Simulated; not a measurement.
# GaN (P6_3mc):C_N, thermodynamic levels from a 72-atom cell

Wanted: the transition levels of a substitutional impurity in GaN (P6_3mc), from a cell of 72 host atoms with 1 N taken out and 1 C put in.

Program: an electronic-structure code. Level of theory: place-levels on r2SCAN runs: charge-transition levels and formation energies with image-charge correction and potential alignment at the atomic sites; PAW set soft_1. Results are calculated unless marked as measured.

The experiments to compare with:

“Vacancy defect in bulk and at (10overline10) surface of GaN: A combined first-principles theoretical and experimental analysis” (2017, arxiv:1710.05670) quotes from earlier work for GaN, wurtzite (bulk w-GaN, literature, 300 K): band gap (direct gap at Gamma) 3.4 eV [Rounded room-temperature literature value quoted in passing in the theory part].

## 1. Set-up

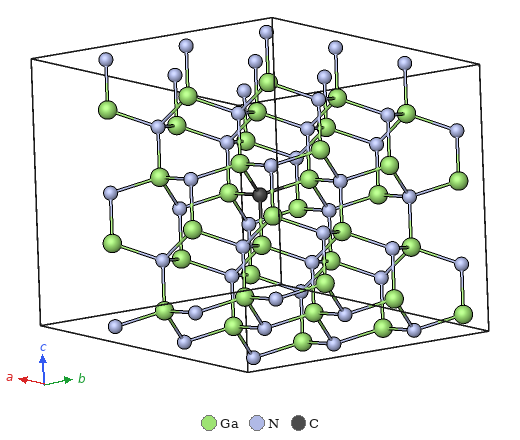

Start, viewed from a free direction; gallium green, nitrogen light blue, carbon dark grey. Some periodic images of atoms are drawn too.

The cell holds 72 atoms: 36 Ga, 35 N and 1 C. Its edges and angles: a = 9.550 Å, b = 9.550 Å, c = 10.368 Å, α = 90.0°, β = 90.0°, γ = 120.0°. It derives from GaN (space group P6_3mc). Nearest the centre at fractional (0.556, 0.444, 0.438): C35 at 0.00 Å, Ga26 at 1.95 Å, Ga58 at 1.95 Å, Ga34 at 1.95 Å, Ga33 at 1.95 Å, N28 at 3.18 Å, N32 at 3.18 Å, N60 at 3.18 Å.

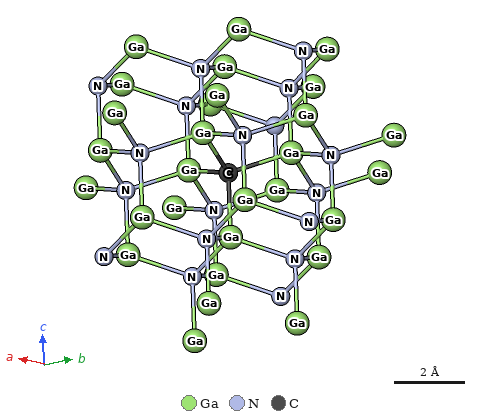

The atoms within 5 Å of the centre.

Structure file:

```xyz
72
Lattice="9.5498 0.0000 0.0000 -4.7749 8.2704 0.0000 0.0000 0.0000 10.3677" Properties=species:S:1:pos:R:3 pbc="T T T"
Ga    1.5916    0.9189    2.5873
Ga    0.0000    1.8379    5.1792
N     1.5916    0.9189    4.5405
N     0.0000    1.8379    1.9486
Ga    1.5916    0.9189    7.7711
Ga    0.0000    1.8379   10.3630
N     1.5916    0.9189    9.7243
N     0.0000    1.8379    7.1324
Ga    0.0000    3.6757    2.5873
Ga   -1.5916    4.5947    5.1792
N     0.0000    3.6757    4.5405
N    -1.5916    4.5947    1.9486
Ga    0.0000    3.6757    7.7711
Ga   -1.5916    4.5947   10.3630
N     0.0000    3.6757    9.7243
N    -1.5916    4.5947    7.1324
Ga   -1.5916    6.4325    2.5873
Ga   -3.1833    7.3515    5.1792
N    -1.5916    6.4325    4.5405
N    -3.1833    7.3515    1.9486
Ga   -1.5916    6.4325    7.7711
Ga   -3.1833    7.3515   10.3630
N    -1.5916    6.4325    9.7243
N    -3.1833    7.3515    7.1324
Ga    4.7749    0.9189    2.5873
Ga    3.1833    1.8379    5.1792
N     4.7749    0.9189    4.5405
N     3.1833    1.8379    1.9486
Ga    4.7749    0.9189    7.7711
Ga    3.1833    1.8379   10.3630
N     4.7749    0.9189    9.7243
N     3.1833    1.8379    7.1324
Ga    3.1833    3.6757    2.5873
Ga    1.5916    4.5947    5.1792
C     3.1833    3.6757    4.5405
N     1.5916    4.5947    1.9486
Ga    3.1833    3.6757    7.7711
Ga    1.5916    4.5947   10.3630
N     3.1833    3.6757    9.7243
N     1.5916    4.5947    7.1324
Ga    1.5916    6.4325    2.5873
Ga    0.0000    7.3515    5.1792
N     1.5916    6.4325    4.5405
N     0.0000    7.3515    1.9486
Ga    1.5916    6.4325    7.7711
Ga    0.0000    7.3515   10.3630
N     1.5916    6.4325    9.7243
N     0.0000    7.3515    7.1324
Ga    7.9582    0.9189    2.5873
Ga    6.3665    1.8379    5.1792
N     7.9582    0.9189    4.5405
N     6.3665    1.8379    1.9486
Ga    7.9582    0.9189    7.7711
Ga    6.3665    1.8379   10.3630
N     7.9582    0.9189    9.7243
N     6.3665    1.8379    7.1324
Ga    6.3665    3.6757    2.5873
Ga    4.7749    4.5947    5.1792
N     6.3665    3.6757    4.5405
N     4.7749    4.5947    1.9486
Ga    6.3665    3.6757    7.7711
Ga    4.7749    4.5947   10.3630
N     6.3665    3.6757    9.7243
N     4.7749    4.5947    7.1324
Ga    4.7749    6.4325    2.5873
Ga    3.1833    7.3515    5.1792
N     4.7749    6.4325    4.5405
N     3.1833    7.3515    1.9486
Ga    4.7749    6.4325    7.7711
Ga    3.1833    7.3515   10.3630
N     4.7749    6.4325    9.7243
N     3.1833    7.3515    7.1324
```

Known beforehand: the electronic dielectric constant, (5.83, 5.83, 6.02), and the static one, (10.10, 10.10, 11.19), computed on the host (DFPT, PBEsol, on the r2SCAN cell), and a cell off the functional's own equilibrium shifts the ionic part.

The cell's shortest repeat is 9.5 Å.

## 2. The runs of each charge state

Levels follow from differences of total energies between charge states, each relaxed by itself.

Random displacements of about 0.05 Å break the site symmetry at the start, so that the relaxation can reach a distorted minimum if there is one. Forces are taken at one point at (¼, ¼, ¼). The cell holds 1 electron more than the neutral one, with a uniform background that keeps it neutral on the whole.

The sampling was tested on the host first: at the k-points planned (1x1x1 shifted 0.25 0.25 0.25) its energy lies -0.023 eV an atom from the dense-mesh value, a large miss, so this sampling is coarse for the host.

One of the inputs; charge, spin and start change from state to state.

Input file qm1.relax/input.yaml:

```yaml
crystal:
  lattice:
    - [9.54981763, 0.0, 0.0]
    - [-4.77490882, 8.27038467, 0.0]
    - [0.0, 0.0, 10.36766323]
  atoms:
    - { symbol: Ga, position: [0.22222222, 0.11111111, 0.24955312] }
    - { symbol: Ga, position: [0.11111111, 0.22222222, 0.49955312] }
    - { symbol: "N", position: [0.22222222, 0.11111111, 0.43794688] }
    - { symbol: "N", position: [0.11111111, 0.22222222, 0.18794688] }
    - { symbol: Ga, position: [0.22222222, 0.11111111, 0.74955312] }
    - { symbol: Ga, position: [0.11111111, 0.22222222, 0.99955312] }
    - { symbol: "N", position: [0.22222222, 0.11111111, 0.93794688] }
    - { symbol: "N", position: [0.11111111, 0.22222222, 0.68794688] }
    - { symbol: Ga, position: [0.22222222, 0.44444444, 0.24955312] }
    - { symbol: Ga, position: [0.11111111, 0.55555556, 0.49955312] }
    - { symbol: "N", position: [0.22222222, 0.44444444, 0.43794688] }
    - { symbol: "N", position: [0.11111111, 0.55555556, 0.18794688] }
    - { symbol: Ga, position: [0.22222222, 0.44444444, 0.74955312] }
    - { symbol: Ga, position: [0.11111111, 0.55555556, 0.99955312] }
    - { symbol: "N", position: [0.22222222, 0.44444444, 0.93794688] }
    - { symbol: "N", position: [0.11111111, 0.55555556, 0.68794688] }
    - { symbol: Ga, position: [0.22222222, 0.77777778, 0.24955312] }
    - { symbol: Ga, position: [0.11111111, 0.88888889, 0.49955312] }
    - { symbol: "N", position: [0.22222222, 0.77777778, 0.43794688] }
    - { symbol: "N", position: [0.11111111, 0.88888889, 0.18794688] }
    - { symbol: Ga, position: [0.22222222, 0.77777778, 0.74955312] }
    - { symbol: Ga, position: [0.11111111, 0.88888889, 0.99955312] }
    - { symbol: "N", position: [0.22222222, 0.77777778, 0.93794688] }
    - { symbol: "N", position: [0.11111111, 0.88888889, 0.68794688] }
    - { symbol: Ga, position: [0.55555556, 0.11111111, 0.24955312] }
    - { symbol: Ga, position: [0.44444444, 0.22222222, 0.49955312] }
    - { symbol: "N", position: [0.55555556, 0.11111111, 0.43794688] }
    - { symbol: "N", position: [0.44444444, 0.22222222, 0.18794688] }
    - { symbol: Ga, position: [0.55555556, 0.11111111, 0.74955312] }
    - { symbol: Ga, position: [0.44444444, 0.22222222, 0.99955312] }
    - { symbol: "N", position: [0.55555556, 0.11111111, 0.93794688] }
    - { symbol: "N", position: [0.44444444, 0.22222222, 0.68794688] }
    - { symbol: Ga, position: [0.55555556, 0.44444444, 0.24955312] }
    - { symbol: Ga, position: [0.44444444, 0.55555556, 0.49955312] }
    - { symbol: C, position: [0.55555556, 0.44444444, 0.43794688] }
    - { symbol: "N", position: [0.44444444, 0.55555556, 0.18794688] }
    - { symbol: Ga, position: [0.55555556, 0.44444444, 0.74955312] }
    - { symbol: Ga, position: [0.44444444, 0.55555556, 0.99955312] }
    - { symbol: "N", position: [0.55555556, 0.44444444, 0.93794688] }
    - { symbol: "N", position: [0.44444444, 0.55555556, 0.68794688] }
    - { symbol: Ga, position: [0.55555556, 0.77777778, 0.24955312] }
    - { symbol: Ga, position: [0.44444444, 0.88888889, 0.49955312] }
    - { symbol: "N", position: [0.55555556, 0.77777778, 0.43794688] }
    - { symbol: "N", position: [0.44444444, 0.88888889, 0.18794688] }
    - { symbol: Ga, position: [0.55555556, 0.77777778, 0.74955312] }
    - { symbol: Ga, position: [0.44444444, 0.88888889, 0.99955312] }
    - { symbol: "N", position: [0.55555556, 0.77777778, 0.93794688] }
    - { symbol: "N", position: [0.44444444, 0.88888889, 0.68794688] }
    - { symbol: Ga, position: [0.88888889, 0.11111111, 0.24955312] }
    - { symbol: Ga, position: [0.77777778, 0.22222222, 0.49955312] }
    - { symbol: "N", position: [0.88888889, 0.11111111, 0.43794688] }
    - { symbol: "N", position: [0.77777778, 0.22222222, 0.18794688] }
    - { symbol: Ga, position: [0.88888889, 0.11111111, 0.74955312] }
    - { symbol: Ga, position: [0.77777778, 0.22222222, 0.99955312] }
    - { symbol: "N", position: [0.88888889, 0.11111111, 0.93794688] }
    - { symbol: "N", position: [0.77777778, 0.22222222, 0.68794688] }
    - { symbol: Ga, position: [0.88888889, 0.44444444, 0.24955312] }
    - { symbol: Ga, position: [0.77777778, 0.55555556, 0.49955312] }
    - { symbol: "N", position: [0.88888889, 0.44444444, 0.43794688] }
    - { symbol: "N", position: [0.77777778, 0.55555556, 0.18794688] }
    - { symbol: Ga, position: [0.88888889, 0.44444444, 0.74955312] }
    - { symbol: Ga, position: [0.77777778, 0.55555556, 0.99955312] }
    - { symbol: "N", position: [0.88888889, 0.44444444, 0.93794688] }
    - { symbol: "N", position: [0.77777778, 0.55555556, 0.68794688] }
    - { symbol: Ga, position: [0.88888889, 0.77777778, 0.24955312] }
    - { symbol: Ga, position: [0.77777778, 0.88888889, 0.49955312] }
    - { symbol: "N", position: [0.88888889, 0.77777778, 0.43794688] }
    - { symbol: "N", position: [0.77777778, 0.88888889, 0.18794688] }
    - { symbol: Ga, position: [0.88888889, 0.77777778, 0.74955312] }
    - { symbol: Ga, position: [0.77777778, 0.88888889, 0.99955312] }
    - { symbol: "N", position: [0.88888889, 0.77777778, 0.93794688] }
    - { symbol: "N", position: [0.77777778, 0.88888889, 0.68794688] }
  host:
    repeats: [3, 3, 2]
    atoms:
      - { symbol: Ga, position: [0.66666667, 0.33333333, 0.49910624] }
      - { symbol: Ga, position: [0.33333333, 0.66666667, 0.99910624] }
      - { symbol: "N", position: [0.66666667, 0.33333333, 0.87589376] }
      - { symbol: "N", position: [0.33333333, 0.66666667, 0.37589376] }
total_charge: -1
basis:
  ecutwfc: 500
  xc_grid: 2
hamiltonian:
  xc: r2scan
  pseudopotentials: { kind: paw, paw: { folder: soft_1 } }
kpoints:
  mp_grid: { grid: [1, 1, 1], shift: [0.25, 0.25, 0.25] }
scf:
  occupations: { method: fixed }
  max_iter: 80
output:
  forces: true
  charged_corrections:
    epsilon: [5.83, 5.83, 6.02]
    static_epsilon: [10.1, 10.1, 11.19]
    defect_position: [0.555556, 0.444444, 0.437947]
relax:
  f_tol: 0.02
  max_steps: 80
  random_displacement: { amplitude: 0.05, seed: 9637 }
checkpoint:
  write: "../qm1.relax.run"
  compress: false
  write_wavefunctions: true
  write_every: 100000
```

Command:

```bash
> dft run input.yaml --threads 4 --pin off --max-ram 15073MiB --backend cpu --events-out ev --progress --plain --runs-dir out
```

The relaxed structure is kept and the sampling changed to a 2×2×2 shifted mesh.

The run of this state that the levels use, under r2SCAN:

Input file qm1.point/input.yaml:

```yaml
crystal:
  checkpoint: "../qm1.relax.run"
  host: checkpoint
total_charge: -1
basis:
  ecutwfc: 500
  xc_grid: 2
hamiltonian:
  xc: r2scan
  pseudopotentials: { kind: paw, paw: { folder: soft_1 } }
kpoints:
  mp_grid: { grid: [2, 2, 2], shift: [0.5, 0.5, 0.5] }
scf:
  occupations: { method: fermi_dirac, width: 0.01 }
  max_iter: 80
output:
  forces: true
  eigenvalues: true
  charged_corrections:
    epsilon: [5.83, 5.83, 6.02]
    static_epsilon: [10.1, 10.1, 11.19]
    defect_position: [0.555556, 0.444444, 0.437947]
  eigenstates: { localisation: true }
  populations: true
  band_densities: [{ bands: [v1, v1] }, { bands: [c1, c1] }]
  write_density: true
  write_potential: true
  volumetric_format: npy
  elf: true
checkpoint:
  read: "../qm1.relax.run"
  write: "../qm1.point.run"
  compress: false
  write_wavefunctions: false
  write_every: 100000
```

Relaxations under r2SCAN at one point at (¼, ¼, ¼); times on 4 threads of Arm Neoverse V2, shared host:

| charge | moment (μB) | occupations | outcome | steps | largest displacement against the far atoms (Å) | time |
| --- | --- | --- | --- | --- | --- | --- |
| −1 | 0 | fixed | converged | 5 | 0.04 | 2.3 min |
| 0 | 1 | fixed | converged | 8 | 0.06 | 8.2 min |
| +1 | 0 | fixed | converged | 11 | 0.07 | 4.9 min |
| +1 | 2 | fixed | converged | 6 | 0.09 | 6.8 min |

Single points under r2SCAN at a 2×2×2 shifted mesh; times on 4 threads of Arm Neoverse V2, shared host:

| charge | moment (μB) | occupations | outcome | time |
| --- | --- | --- | --- | --- |
| −1 | 0 | fermi-dirac | converged | 2.5 min |
| 0 | 1 | fermi-dirac | converged | 7.2 min |
| +1 | 0 | fermi-dirac | converged | 3.2 min |
| +1 | 2 | fermi-dirac | converged | 8.5 min |

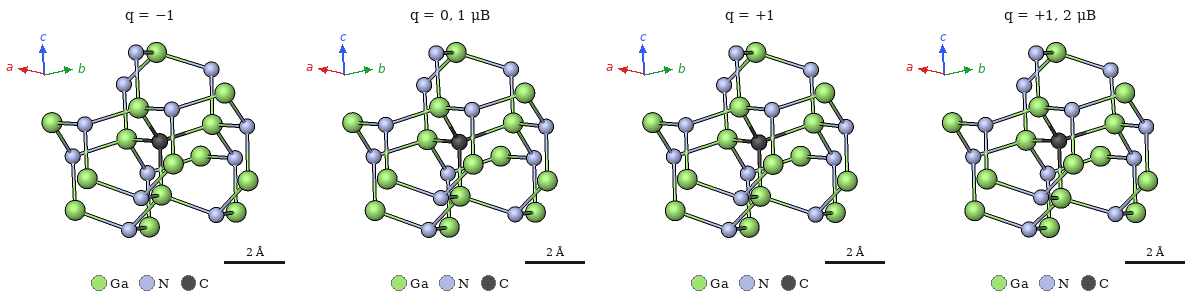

The structures near the centre after relaxation with r2SCAN, by charge.

Distances (Å) from C35 to the nearest atoms after relaxation with r2SCAN:

| charge | moment (μB) | 1. | 2. | 3. | 4. | 5. | 6. |
| --- | --- | --- | --- | --- | --- | --- | --- |
| −1 | 0 | Ga 1.92 | Ga 1.92 | Ga 1.92 | Ga 1.93 | N 3.20 | N 3.20 |
| 0 | 1 | Ga 1.95 | Ga 1.96 | Ga 1.97 | Ga 2.00 | N 3.16 | N 3.17 |
| +1 | 0 | Ga 1.95 | Ga 1.96 | Ga 1.96 | Ga 2.04 | N 3.15 | N 3.15 |
| +1 | 2 | Ga 1.97 | Ga 1.98 | Ga 2.04 | Ga 2.06 | N 3.16 | N 3.16 |

[end of part 1 of 2]

[Logs are printed without paths, hosts, clocks, repeated set-up lines and the standing remarks that a program may print on its own settings, such as how far it seeks lower states.]

[Hosts, paths, dates, database ids (printed as entryN), source tags and the programs' standing remarks are cut or masked in the printed files.]

[Where a table of states has a column of steps, it counts the stored structures, which are thinned; the runs took as many ionic steps or more.]

[A defect's name tells the site on which it was built; relaxed atoms can leave that site.]

[For some hosts the program warned that the k-mesh of the response run may be too coarse for force constants and the static dielectric constant; such warnings are not shown here.]
